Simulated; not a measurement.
# Na2Au: candidate structures, part 3 of 4

Aim: relax 2 candidate structures of Na2Au by the same steps and rank them by energy.

DFT PBE, scalar-relativistic, plane waves, PAW. The steps go on from the part before.

### Step 4. Candidate B: AlB2 type (P6/mmm, No. 191)

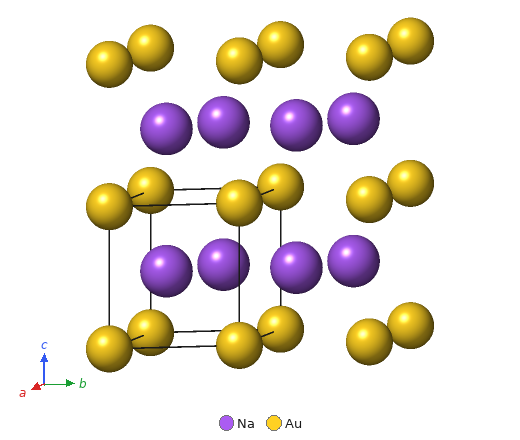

The start of candidate B, seen slightly off an axis (sodium purple, gold amber); 1×2×2 cells, with atoms on the faces drawn twice.

```
CELL_PARAMETERS angstrom
4.28584 0.00000 0.00000
-2.14292 3.71164 0.00000
0.00000 0.00000 4.62756
ATOMIC_POSITIONS crystal
Na 0.33333 0.66667 0.50000
Na 0.66667 0.33333 0.50000
Au 0.00000 0.00000 0.00000
```

### Step 5. Quick check of gap, pressure and forces (candidate B)

The input, input.yaml:

```yaml
crystal:
  lattice:
    - [4.2858354936, 0.0, 0.0]
    - [-2.1429177468, 3.7116424139, 0.0]
    - [0.0, 0.0, 4.6275632406]
  atoms:
    - { symbol: Na, position: [0.3333333333, 0.6666666667, 0.5] }
    - { symbol: Na, position: [0.6666666667, 0.3333333333, 0.5] }
    - { symbol: Au, position: [0.0, 0.0, 0.0] }
basis:
  ecutwfc: 420
kpoints:
  mp_grid: { grid: [6, 6, 4] }
hamiltonian:
  xc: pbe
scf:
  occupations: { method: gaussian, width: 0.1 }
  lower_state_search: "off"
output:
  forces: true
  stress: true
  eigenvalues: true
```

Run with:

```console
$ dft run input.yaml --threads 1 --pin off --max-ram 2560MiB --backend cpu --events-out ev --progress --plain --runs-dir out
```

What it wrote (excerpt; [...] marks lines left out):

```text
[...]
SCF converged after 7 iterations
Free energy (F): -16121.478419 eV
[...]
E sigma→0 (E₀):  -16121.475656 eV
Entropy (-TS):   -0.005526 eV (-1.842 meV/atom)
Fermi energy:    6.800875 eV
[...]
--- Forces (eV/Å), atoms counted from 1 ---
  atom   1  Na     0.00000000     0.00000000     0.00000000
  atom   2  Na    -0.00000000    -0.00000000     0.00000000
  atom   3  Au    -0.00000000     0.00000000     0.00000000
[...]
--- Stress (GPa, compression-positive) ---
        4.307086       0.000000       0.000000
       -0.000000       4.307086      -0.000000
        0.000000      -0.000000      -7.903420
  P = ⅓ Tr σ = 0.2369 GPa (2.369 kbar)
--- Band table (eV; the first three rows and the last of 21) ---
[... band rows left out ...]
[...]
```

Wall time 2 s (1 thread of Intel Xeon Platinum 8375C at 2.90GHz (Ice Lake), shared host); peak memory 0.37 GiB.

From the probe: pressure 0.2 GPa, largest force 0.00 eV/Å, gap on this mesh none (metal). The gap decides the next run's mesh: 12×12×10 points.

### Step 6. Relaxing cell and atoms (candidate B)

Edit input.yaml of step 5 so:

```diff
@@ -12,3 +12,3 @@
 kpoints:
-  mp_grid: { grid: [6, 6, 4] }
+  mp_grid: { grid: [12, 12, 10] }
 hamiltonian:
@@ -17,3 +17,2 @@
   occupations: { method: gaussian, width: 0.1 }
-  lower_state_search: "off"
 output:
@@ -22 +21,6 @@
   eigenvalues: true
+relax:
+  adjacent_minimum: "off"
+  f_tol: 0.01
+  max_steps: 80
+  cell: { stress_tol: 0.05 }
```

Run with:

```console
$ dft run input.yaml --threads 1 --pin off --max-ram 2560MiB --backend cpu --events-out ev --progress --plain --runs-dir out
```

What it wrote:

```text
Warning: RAYON_NUM_THREADS=1 ignored (pool sized by the plan → 1); use --threads N
Engine: dft, x86_64-unknown-linux-gnu
Pseudopotentials: kind: paw
Pseudopotential: Na, paw, valence charge 9, recommended cutoff 420 eV (normal), Na.paw
Pseudopotential: Au, paw, valence charge 19, recommended cutoff 420 eV (normal), Au.paw
Functional definition: PBE
  parameter kappa = 0.804
  parameter beta = 0.06672455060314922
  exchange = pbe_x(kappa = kappa, mu = beta*pi^2/3)
  correlation = pbe_c(beta = beta)
Crystal: 3 atoms, lattice volume = 73.613 Å³
Basis set: ecut = 420 eV, 1437 PW (Γ), exchange–correlation on 60×60×64 points (8 copies of the dense FFT grid, shifted against one another)
Bands: 23, of which v1, the nominal top of the filled ones, is band 19 counted from 1 (18 counted from 0)
Symmetry: 24 space group operations
Space group: P6/mmm (ITA 191), of the structure as read, at distance tolerance 4.2e-5 Å
k-points: 114 of 1440
Non-local potential: Na, projectors of the file, l = 0: 3, l = 1: 2, l = 2: 1
Non-local potential: Au, projectors of the file, l = 0: 3, l = 1: 2, l = 2: 2, l = 3: 1
PAW form: soft (Blöchl's): semilocal exchange-correlation on the pseudo side does not see the compensation charge
PAW one-centre angular grid: Na, 110 points (default); XC on 64 Gauss nodes
PAW one-centre angular grid: Au, 590 points (default); XC on 64 Gauss nodes
Initial density: superposition of atomic densities (neutral atoms: chi_scale 0, normalization atom), corrected by the library's trained network
Initial wavefunctions: pseudopotential atomic-orbital guess
Functional: x = pbe(κ = 0.804, μ = 0.2195149727645171), c = pbe(β = 0.06672455060314922)
SCF iter   1: F=—  HF=-16121.494292 eV  |F-HF|=—  |Δ(HF+E_count)|=         —  Δρ=2.03e-3  dr2=6.14e-3  ethr=1.77e-3  ⟨swp⟩=5.3  Hψ=10244  notcnv=0
preconditioner: auto → Kerker (q_TF=auto, 2.433 Å⁻¹)  [metal: Δε(μ)=0.028 eV  Ē_g=6.978 eV  σ=0.100 eV  W_gap=0.16  n_scr=20 (ndim 8)  ℏωp=15.6 eV  f_vac=0.000  D(μ)=1.52/eV (n_scr^D=8)]
SCF iter   2: F=—  HF=-16121.494621 eV  |F-HF|=—  |Δ(HF+E_count)|=   3.29e-4  Δρ=1.31e-3  dr2=3.24e-3  ethr=1.66e-5  ⟨swp⟩=1.5  Hψ=3615  notcnv=0
SCF iter   3: F=—  HF=-16121.494111 eV  |F-HF|=—  |Δ(HF+E_count)|=   5.10e-4  Δρ=4.25e-4  dr2=4.77e-4  ethr=8.76e-6  ⟨swp⟩=1.8  Hψ=2891  notcnv=0  defer=2
SCF iter   4: F=—  HF=-16121.493968 eV  |F-HF|=—  |Δ(HF+E_count)|=   1.42e-4  Δρ=2.23e-4  dr2=5.24e-5  ethr=1.29e-6  ⟨swp⟩=2.0  Hψ=3216  notcnv=0  defer=2
SCF iter   5: F=—  HF=-16121.493970 eV  |F-HF|=—  |Δ(HF+E_count)|=   1.58e-6  Δρ=5.98e-5  dr2=4.56e-6  ethr=1.42e-7  ⟨swp⟩=2.0  Hψ=3301  notcnv=0  defer=2
SCF iter   6: F=—  HF=-16121.493972 eV  |F-HF|=—  |Δ(HF+E_count)|=   1.69e-6  Δρ=1.60e-5  dr2=1.87e-7  ethr=1.23e-8  ⟨swp⟩=2.0  Hψ=3293  notcnv=0  defer=2
SCF iter   7: F=-16121.493972 eV  HF=-16121.493972 eV  |F-HF|=7.11e-9  |Δ(HF+E_count)|=   1.86e-7  Δρ=4.56e-6  dr2=1.28e-8  ethr=2.70e-10  ⟨swp⟩=5.7  Hψ=9945  notcnv=0
SCF 1 converged in 7 iterations: F = -16121.493972 eV  dr2 = 1.28e-8
relax step   1: F+E_penalty+E_count = -16121.49397188 eV  Δ(F+E_penalty+E_count) = +0.000e0 eV  max|allowed force component| = 4.626e-18 eV/Å  Δτ_max = 0.0000 Å  P = +0.211 GPa  Ω = 73.613 Å³  (7 SCF iters, dr2 threshold 1.00e-7 eV, accepted)
Crystal: 3 atoms, lattice volume = 72.589 Å³
Basis set: ecut = 420 eV, 1473 PW (Γ), exchange–correlation on 60×60×64 points (8 copies of the dense FFT grid, shifted against one another)
Initial density: handed on by an earlier stage of this run
Initial wavefunctions: those handed on with the density
iter 1 solved again at ethr=3.02e-5 eV; its pass at ethr=3.10e-3 eV (dr2=1.12e-2 eV) is discarded
SCF iter   1: F=—  HF=-16121.763626 eV  |F-HF|=—  |Δ(HF+E_count)|=         —  Δρ=3.55e-3  dr2=9.92e-3  ethr=3.02e-5  ⟨swp⟩=2.3  Hψ=14196  notcnv=0
preconditioner: auto → Kerker (q_TF=auto, 2.438 Å⁻¹)  [metal: Δε(μ)=0.028 eV  Ē_g=7.104 eV  σ=0.100 eV  W_gap=0.16  n_scr=20 (ndim 8)  ℏωp=15.7 eV  f_vac=0.000  D(μ)=0.72/eV (n_scr^D=0)]
SCF iter   2: F=—  HF=-16121.761439 eV  |F-HF|=—  |Δ(HF+E_count)|=   2.19e-3  Δρ=1.89e-3  dr2=2.65e-3  ethr=2.68e-5  ⟨swp⟩=1.8  Hψ=2938  notcnv=0
SCF iter   3: F=—  HF=-16121.760609 eV  |F-HF|=—  |Δ(HF+E_count)|=   8.31e-4  Δρ=4.75e-4  dr2=2.90e-4  ethr=7.16e-6  ⟨swp⟩=2.0  Hψ=3065  notcnv=0
SCF iter   4: F=—  HF=-16121.760507 eV  |F-HF|=—  |Δ(HF+E_count)|=   1.01e-4  Δρ=1.54e-4  dr2=2.53e-5  ethr=7.85e-7  ⟨swp⟩=2.0  Hψ=3316  notcnv=0
SCF iter   5: F=—  HF=-16121.760502 eV  |F-HF|=—  |Δ(HF+E_count)|=   5.75e-6  Δρ=4.65e-5  dr2=2.03e-6  ethr=6.83e-8  ⟨swp⟩=2.0  Hψ=3140  notcnv=0
SCF iter   6: F=-16121.760502 eV  HF=-16121.760502 eV  |F-HF|=4.73e-9  |Δ(HF+E_count)|=   2.78e-8  Δρ=1.87e-5  dr2=2.36e-7  ethr=8.11e-10  ⟨swp⟩=6.4  Hψ=11450  notcnv=0
SCF 2 converged in 6 iterations: F = -16121.760502 eV  dr2 = 2.36e-7
relax step   2: F+E_penalty+E_count = -16121.76050155 eV  Δ(F+E_penalty+E_count) = -2.665e-1 eV  max|allowed force component| = 5.705e-17 eV/Å  Δτ_max = 0.0000 Å  P = +0.222 GPa  Ω = 72.589 Å³  energy of the carried Pulay correction = +1.302e-4 eV  (6 SCF iters, dr2 threshold 3.00e-7 eV, accepted)
Crystal: 3 atoms, lattice volume = 71.849 Å³
Basis set: ecut = 420 eV, 1387 PW (Γ), exchange–correlation on 60×60×64 points (8 copies of the dense FFT grid, shifted against one another)
iter 1 solved again at ethr=3.08e-5 eV; its pass at ethr=3.10e-3 eV (dr2=1.14e-2 eV) is discarded
SCF iter   1: F=—  HF=-16122.007975 eV  |F-HF|=—  |Δ(HF+E_count)|=         —  Δρ=3.74e-3  dr2=9.98e-3  ethr=3.08e-5  ⟨swp⟩=2.5  Hψ=14799  notcnv=0
preconditioner: auto → Kerker (q_TF=auto, 2.443 Å⁻¹)  [metal: Δε(μ)=0.018 eV  Ē_g=7.226 eV  σ=0.100 eV  W_gap=0.10  n_scr=20 (ndim 8)  ℏωp=15.8 eV  f_vac=0.000  D(μ)=1.28/eV (n_scr^D=8)]
SCF iter   2: F=—  HF=-16122.005804 eV  |F-HF|=—  |Δ(HF+E_count)|=   2.17e-3  Δρ=2.05e-3  dr2=3.00e-3  ethr=2.70e-5  ⟨swp⟩=1.2  Hψ=2673  notcnv=0
SCF iter   3: F=—  HF=-16122.004822 eV  |F-HF|=—  |Δ(HF+E_count)|=   9.82e-4  Δρ=4.70e-4  dr2=3.01e-4  ethr=8.11e-6  ⟨swp⟩=2.0  Hψ=3072  notcnv=0
SCF iter   4: F=—  HF=-16122.004723 eV  |F-HF|=—  |Δ(HF+E_count)|=   9.92e-5  Δρ=1.66e-4  dr2=2.79e-5  ethr=8.15e-7  ⟨swp⟩=2.0  Hψ=3370  notcnv=0
SCF iter   5: F=—  HF=-16122.004713 eV  |F-HF|=—  |Δ(HF+E_count)|=   1.03e-5  Δρ=4.92e-5  dr2=2.20e-6  ethr=7.54e-8  ⟨swp⟩=2.1  Hψ=3435  notcnv=0
SCF iter   6: F=-16122.004713 eV  HF=-16122.004713 eV  |F-HF|=3.39e-9  |Δ(HF+E_count)|=   1.44e-7  Δρ=1.77e-5  dr2=2.45e-7  ethr=8.11e-10  ⟨swp⟩=6.1  Hψ=11268  notcnv=0
SCF 3 converged in 6 iterations: F = -16122.004713 eV  dr2 = 2.45e-7
relax step   3: F+E_penalty+E_count = -16122.00471284 eV  Δ(F+E_penalty+E_count) = -2.442e-1 eV  max|allowed force component| = 4.549e-17 eV/Å  Δτ_max = 0.0000 Å  P = +0.132 GPa  Ω = 71.849 Å³  energy of the carried Pulay correction = +2.364e-4 eV  (6 SCF iters, dr2 threshold 3.00e-7 eV, accepted)
[... from here on, the SCF cycles and remarks between the steps are left out ...]
relax step   4: F+E_penalty+E_count = -16122.22607406 eV  Δ(F+E_penalty+E_count) = -2.214e-1 eV  max|allowed force component| = 6.158e-17 eV/Å  Δτ_max = 0.0000 Å  P = +0.159 GPa  Ω = 70.672 Å³  energy of the carried Pulay correction = +3.814e-4 eV  (6 SCF iters, dr2 threshold 3.00e-7 eV, accepted)
relax step   5: F+E_penalty+E_count = -16122.40927305 eV  Δ(F+E_penalty+E_count) = -1.832e-1 eV  max|allowed force component| = 4.934e-17 eV/Å  Δτ_max = 0.0000 Å  P = +0.311 GPa  Ω = 69.199 Å³  energy of the carried Pulay correction = +5.553e-4 eV  (6 SCF iters, dr2 threshold 3.00e-7 eV, accepted)
relax step   6: F+E_penalty+E_count = -16122.57575703 eV  Δ(F+E_penalty+E_count) = -1.665e-1 eV  max|allowed force component| = 4.163e-17 eV/Å  Δτ_max = 0.0000 Å  P = +0.308 GPa  Ω = 67.844 Å³  energy of the carried Pulay correction = +7.231e-4 eV  (6 SCF iters, dr2 threshold 3.00e-7 eV, accepted)
relax step   7: F+E_penalty+E_count = -16122.68331193 eV  Δ(F+E_penalty+E_count) = -1.076e-1 eV  max|allowed force component| = 1.064e-16 eV/Å  Δτ_max = 0.0000 Å  P = +0.643 GPa  Ω = 65.897 Å³  energy of the carried Pulay correction = +9.479e-4 eV  (6 SCF iters, dr2 threshold 3.00e-7 eV, accepted)
relax step   8: F+E_penalty+E_count = -16122.70408848 eV  Δ(F+E_penalty+E_count) = -2.078e-2 eV  max|allowed force component| = 5.551e-17 eV/Å  Δτ_max = 0.0000 Å  P = +0.052 GPa  Ω = 66.017 Å³  energy of the carried Pulay correction = +9.655e-4 eV  (6 SCF iters, dr2 threshold 3.00e-7 eV, accepted)
relax step   9: F+E_penalty+E_count = -16122.70412253 eV  Δ(F+E_penalty+E_count) = -3.405e-5 eV  max|allowed force component| = 7.401e-17 eV/Å  Δτ_max = 0.0000 Å  P = -0.011 GPa  Ω = 66.098 Å³  energy of the carried Pulay correction = +9.584e-4 eV  (6 SCF iters, dr2 threshold 1.64e-8 eV, accepted)
relax step  10: F+E_penalty+E_count = -16122.72108304 eV  Δ(F+E_penalty+E_count) = -1.696e-2 eV  max|allowed force component| = 7.401e-17 eV/Å  Δτ_max = 0.0000 Å  P = +0.536 GPa  Ω = 66.098 Å³  stress off target by 8.28e-1 GPa  SCF on the basis re-selected at this cell (its energy is not comparable with the rows above)  (8 SCF iters)
relax step  11: F+E_penalty+E_count = -16122.73215530 eV  Δ(F+E_penalty+E_count) = -1.107e-2 eV  max|allowed force component| = 7.401e-17 eV/Å  Δτ_max = 0.0000 Å  P = +0.041 GPa  Ω = 66.588 Å³  energy of the carried Pulay correction = -5.572e-5 eV  (6 SCF iters, dr2 threshold 3.00e-7 eV, accepted)
relax step  12: F+E_penalty+E_count = -16122.72523739 eV  Δ(F+E_penalty+E_count) = +6.918e-3 eV  max|allowed force component| = 7.282e-18 eV/Å  Δτ_max = 0.0000 Å  P = +0.333 GPa  Ω = 65.904 Å³  energy of the carried Pulay correction = -4.115e-6 eV  (7 SCF iters, dr2 threshold 3.00e-7 eV, rejected (line search))
relax step  13: F+E_penalty+E_count = -16122.73958303 eV  Δ(F+E_penalty+E_count) = -7.428e-3 eV  max|allowed force component| = 1.295e-16 eV/Å  Δτ_max = 0.0000 Å  P = -0.082 GPa  Ω = 66.258 Å³  energy of the carried Pulay correction = -2.987e-5 eV  (10 SCF iters, accepted)
relax step  14: F+E_penalty+E_count = -16122.74263064 eV  Δ(F+E_penalty+E_count) = -3.048e-3 eV  max|allowed force component| = 1.696e-17 eV/Å  Δτ_max = 0.0000 Å  P = +0.004 GPa  Ω = 65.932 Å³  energy of the carried Pulay correction = -7.452e-7 eV  (6 SCF iters, dr2 threshold 3.00e-7 eV, accepted)
Basis set: ecut = 420 eV, 1287 PW (Γ), exchange–correlation on 72×72×40 points (8 copies of the dense FFT grid, shifted against one another)
iter 1 solved again at ethr=1.83e-8 eV; its pass at ethr=3.10e-3 eV (dr2=6.78e-6 eV) is discarded
SCF iter   1: F=—  HF=-16122.741532 eV  |F-HF|=—  |Δ(HF+E_count)|=         —  Δρ=3.64e-4  dr2=2.73e-6  ethr=1.83e-8  ⟨swp⟩=3.9  Hψ=16790  notcnv=0
preconditioner: auto → Kerker (q_TF=auto, 2.478 Å⁻¹)  [metal: Δε(μ)=0.040 eV  Ē_g=7.889 eV  σ=0.100 eV  W_gap=0.22  n_scr=14 (ndim 8)  ℏωp=16.5 eV  f_vac=0.000  D(μ)=0.90/eV (n_scr^D=6)]
SCF iter   2: F=—  HF=-16122.742274 eV  |F-HF|=—  |Δ(HF+E_count)|=   7.42e-4  Δρ=1.84e-4  dr2=6.68e-7  ethr=7.37e-9  ⟨swp⟩=2.0  Hψ=3851  notcnv=0
SCF iter   3: F=—  HF=-16122.742523 eV  |F-HF|=—  |Δ(HF+E_count)|=   2.48e-4  Δρ=7.36e-6  dr2=6.80e-9  ethr=1.81e-9  ⟨swp⟩=2.0  Hψ=4123  notcnv=0
SCF iter   4: F=—  HF=-16122.742523 eV  |F-HF|=—  |Δ(HF+E_count)|=   2.85e-7  Δρ=1.66e-6  dr2=1.62e-9  ethr=1.84e-11  ⟨swp⟩=2.1  Hψ=4372  notcnv=0
SCF iter   5: F=—  HF=-16122.742523 eV  |F-HF|=—  |Δ(HF+E_count)|=   1.14e-9  Δρ=6.46e-7  dr2=4.15e-10  ethr=4.38e-12  ⟨swp⟩=2.0  Hψ=2943  notcnv=0
SCF iter   6: F=—  HF=-16122.742523 eV  |F-HF|=—  |Δ(HF+E_count)|=  6.18e-11  Δρ=2.38e-7  dr2=1.12e-10  ethr=1.12e-12  ⟨swp⟩=2.4  Hψ=3709  notcnv=0
SCF iter   7: F=-16122.742523 eV  HF=-16122.742523 eV  |F-HF|=0.00e0  |Δ(HF+E_count)|=  1.27e-11  Δρ=1.05e-7  dr2=8.38e-12  ethr=1.00e-12  ⟨swp⟩=4.8  Hψ=10845  notcnv=0
SCF 15 converged in 7 iterations: F = -16122.742523 eV  dr2 = 8.38e-12
relax step  15: F+E_penalty+E_count = -16122.74252296 eV  Δ(F+E_penalty+E_count) = +1.077e-4 eV  max|allowed force component| = 2.005e-17 eV/Å  Δτ_max = 0.0000 Å  P = +0.005 GPa  Ω = 65.932 Å³  stress off target by 2.10e-2 GPa  SCF on the basis re-selected at this cell (its energy is not comparable with the rows above)  (7 SCF iters)
basis re-selected at this cell: Δ(F+E_penalty+E_count) = +1.077e-4 eV, ΔP = +0.001 GPa vs the last step (what re-selecting the basis moved, of the pressure what is left beyond the Pulay correction that the steps carried, after the strain that the cell walked since its last selection, with what the two solves' SCF thresholds leave and, on support functions, any second-order correction that the steps lacked; it is no measure of the basis error at this ecutwfc). The dense FFT grid was sized anew with the basis: this SCF ran on 36×36×20 points, the steps before it on 36×36×24, so part of this shift can come from that change (see relax.cell in the input reference). This SCF's stress stands 2.10e-2 GPa from its target on what of the cell is left free (relax.cell.stress_tol is 5.00e-2 GPa) and its largest allowed force component is 2.00e-17 eV/Å (relax.f_tol is 1.00e-2 eV/Å): within both
SCF converged after 7 iterations
Free energy (F): -16122.742523 eV
Harris-Foulkes:  -16122.742523 eV  (|F-HF|=0.00e0)
Internal energy: -16122.738017 eV  (E = F + TS)
E sigma→0 (E₀):  -16122.740270 eV
Entropy (-TS):   -0.004506 eV (-1.502 meV/atom)
Fermi energy:    8.059811 eV
--- Per-component energies (eV) ---
  E_band       = -811.872333
  E_kinetic    = 846.412703
  E_local      = -5105.960827  (includes V_loc(G=0)·N_el)
  E_nonlocal   = 303.250636
  E_hartree    = 1980.468443
  E_xc         = -306.158418
  E_vxc        = -375.525342  (∫ρ·V_xc dr)
  E_paw        = -10232.459700  (= ΣΔE_a)
  E_vpaw       = -440.987739  (= ΣTr[D̂ρ^β])
  E_aug_tail   = 0.001337  (compensation charges beyond the density's cutoff)
  E_ewald      = -3608.292190
  E_smearing   = -0.004506  (= −TS)
  E_closure    = 0.000000  (closes the sum)
  Σ components = -16122.742523   (vs F -16122.742523, Δ=0.00e0)
--- Forces (eV/Å), atoms counted from 1 ---
  atom   1  Na     0.00000000     0.00000000     0.00000000
  atom   2  Na     0.00000000    -0.00000000    -0.00000000
  atom   3  Au     0.00000000    -0.00000000     0.00000000
  max |Σ_I F_I| component: 9.25e-18 eV/Å
--- Stress (GPa, compression-positive) ---
        0.018027       0.000000      -0.000000
        0.000000       0.018027      -0.000000
       -0.000000      -0.000000      -0.020959
  P = ⅓ Tr σ = 0.0050 GPa (0.050 kbar)
--- Band table (eV; the first three rows and the last of 114) ---
  k-point 0: bands = ["-97.4062", "-48.8157", "-48.8157", "-48.8006", "-44.8439", "-44.8232", "-16.8098", "-16.8098", "-16.7006", "-16.6946", "-16.6946", "-16.6780", "1.6948", "3.0303", "3.8595", "3.8595", "4.9726", "4.9726", "9.7301", "9.7301", "11.2822", "12.2430", "12.2430"]
  k-point 1: bands = ["-97.4059", "-48.8149", "-48.8149", "-48.8103", "-44.8423", "-44.8217", "-16.8071", "-16.8071", "-16.7201", "-16.6955", "-16.6927", "-16.6927", "1.9637", "3.1593", "3.8920", "3.8920", "4.7680", "4.7680", "10.0549", "10.0549", "11.4162", "12.3556", "12.3556"]
  k-point 2: bands = ["-97.4050", "-48.8358", "-48.8127", "-48.8127", "-44.8383", "-44.8178", "-16.8000", "-16.8000", "-16.7707", "-16.7412", "-16.6877", "-16.6877", "2.7104", "3.5550", "3.9785", "3.9785", "4.3106", "4.3106", "10.8833", "10.8833", "11.8277", "12.6992", "12.6992"]
  k-point 113: bands = ["-97.4028", "-48.9022", "-48.8071", "-48.8071", "-44.8176", "-44.8176", "-16.8800", "-16.8800", "-16.7969", "-16.7286", "-16.7286", "-16.6595", "3.3259", "3.3259", "4.2753", "4.2753", "4.6801", "8.9635", "9.1439", "9.9222", "9.9222", "12.8733", "12.8733"]
--- Relaxed structure (13 steps of the walk, 12 accepted, 2 SCFs on fresh bases) ---
  F+E_penalty+E_count = -16122.74252296 eV   max|allowed force component| = 2.005e-17 eV/Å   (the final SCF, on the basis selected at the relaxed cell)
  cell:  # Å, volume = 65.9320 Å³
    - [5.112949764176786, 3.151214522453524e-33, -8.94485372258943e-33]
    - [-2.556474882088393, 4.427944384050751, 7.954785185037965e-33]
    - [-9.658064650638792e-33, 4.3416987879018415e-33, 2.912207723461194]
  atoms:
    - { symbol: Na, position: [0.33333333333333326, 0.6666666666666665, 0.49999999999999994] }
    - { symbol: Na, position: [0.6666666666666665, 0.33333333333333326, 0.49999999999999994] }
    - { symbol: Au, position: [1.6625343495183567e-33, -1.1386728018364586e-34, 0.0] }
```

It took 2.1 min on 1 thread of Intel Xeon Platinum 8375C at 2.90GHz (Ice Lake), shared host; peak memory 0.5 GiB.

Relaxation path:

| step | E - E(step 1) (eV/cell) | largest force component (eV/Å) | pressure (GPa) | volume (Å³) |
| --- | --- | --- | --- | --- |
| 1 | 0.0000 | 0.0000 | 0.21 | 73.61 |
| 2 | -0.2665 | 0.0000 | 0.22 | 72.59 |
| 3 | -0.5107 | 0.0000 | 0.13 | 71.85 |
| 4 | -0.7321 | 0.0000 | 0.16 | 70.67 |
| 5 | -0.9153 | 0.0000 | 0.31 | 69.20 |
| 6 | -1.0818 | 0.0000 | 0.31 | 67.84 |
| 7 | -1.1893 | 0.0000 | 0.64 | 65.90 |
| 8 | -1.2101 | 0.0000 | 0.05 | 66.02 |
| 9 | -1.2102 | 0.0000 | -0.01 | 66.10 |
| 10 | -1.2271 | 0.0000 | 0.54 | 66.10 |
| 11 | -1.2382 | 0.0000 | 0.04 | 66.59 |
| 12 | -1.2313 | 0.0000 | 0.33 | 65.90 |
| 13 | -1.2456 | 0.0000 | -0.08 | 66.26 |
| 14 | -1.2487 | 0.0000 | 0.00 | 65.93 |
| 15 | -1.2486 | 0.0000 | 0.01 | 65.93 |

Step 1 is the start. Steps 10, 15 each repeat the geometry before them on a plane-wave basis chosen anew, so the energy can jump there without any move. Step 12 was tried and not accepted.

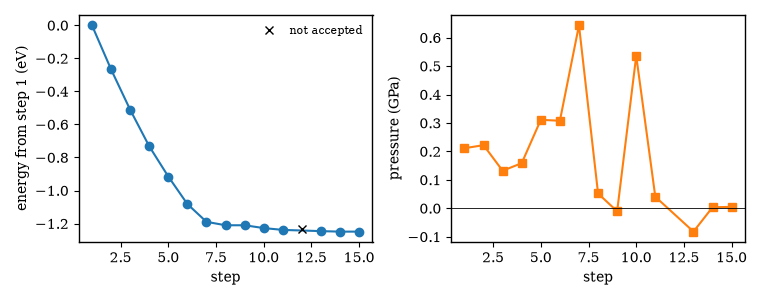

Energy and pressure along the relaxation.

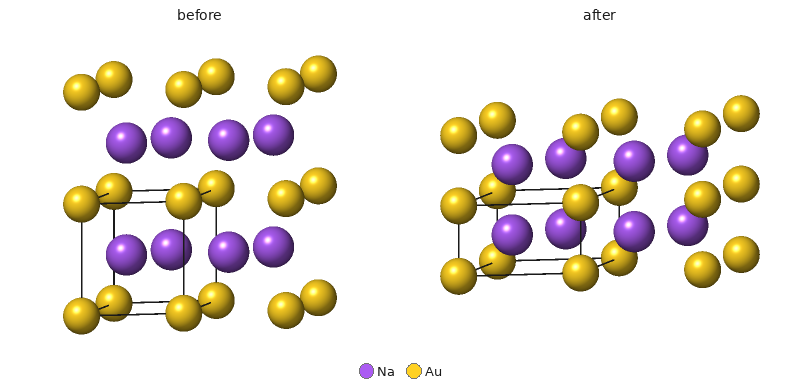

Before and after, at one scale.

|  | before | after | change |
| --- | --- | --- | --- |
| a (Å) | 4.286 | 5.113 | +19.3 % |
| b (Å) | 4.286 | 5.113 | +19.3 % |
| c (Å) | 4.628 | 2.912 | -37.1 % |
| volume (Å³/atom) | 24.54 | 21.98 | -10.4 % |
| shortest distance (Å) | 2.474 | 2.912 | +17.7 % |
| space group (0.01 Å) | P6/mmm | P6/mmm | same |

Forces and stress were held to the start's 24 operations: a distortion of lower symmetry was not tested.

[end of part 3 of 4]
